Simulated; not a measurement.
# Real and imaginary parts of ε for Cs₂SnI₆

Cs₂SnI₆, cubic, space group Fm3̄m (No. 225); a = 11.628 Å. The run used r²SCAN, for independent particles, on a mesh of 4 × 4 × 4 k-points, with Gaussian lines of 0.25 eV full width.

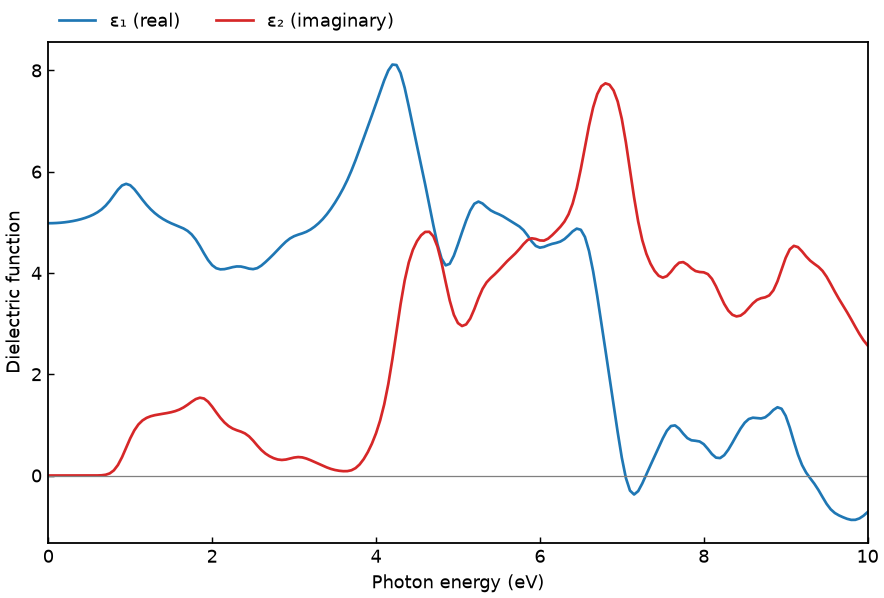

With the ions held still, the dielectric constant at zero frequency is 4.98; its root, 2.23, is the refractive index between the lattice vibrations and the gap. ε₂ is largest at 6.8 eV, where it reaches 7.74, with further clear peaks at 1.9, 4.6 and 9.1 eV. The smallest vertical gap on the mesh is 0.42 eV, yet ε₂ stays very small up to about 0.8 eV: the transitions in between are weak.

Small bumps, above all near the onset, can be left over from the k-mesh. The attraction between electron and hole is left out; it would move strength to lower energies. Local fields are left out too. r²SCAN as a rule gives too small a gap, while the missing spin–orbit coupling, sizeable for I and Sn, as a rule widens it.

Values given without a source come from calculations.

Run time: 3.7 min on 4 threads of Arm Neoverse V1, shared host (SCF and optical response, r2SCAN, Cs2SnI6, 9 atoms, k-mesh 4×4×4, cutoff 500 eV, dense mesh 4×4×4).
